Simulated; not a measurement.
# Ba₂Sn seen along its three axes

Ba₂Sn in the orthorhombic space group Pnma, with a = 8.827 Å, b = 5.672 Å and c = 10.649 Å. The picture shows the structure after relaxing cell and atoms with r²SCAN.

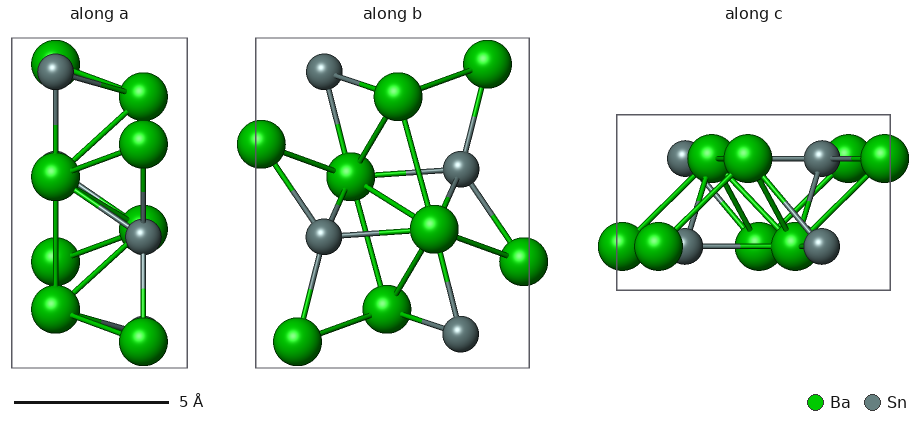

All three outlines are rectangles: b and c (5.67 by 10.65 Å) down a, a and c (8.83 by 10.65 Å) down b and a and b (8.83 by 5.67 Å) down c.

Whether Ba₂Sn takes this structure at room conditions isn't tested here.

Measured cost: 13 min on 1 thread of Arm Neoverse V1, shared host (cell relaxation, r2SCAN, Ba2Sn, 12 atoms, k-mesh 5×7×4, cutoff 500 eV).
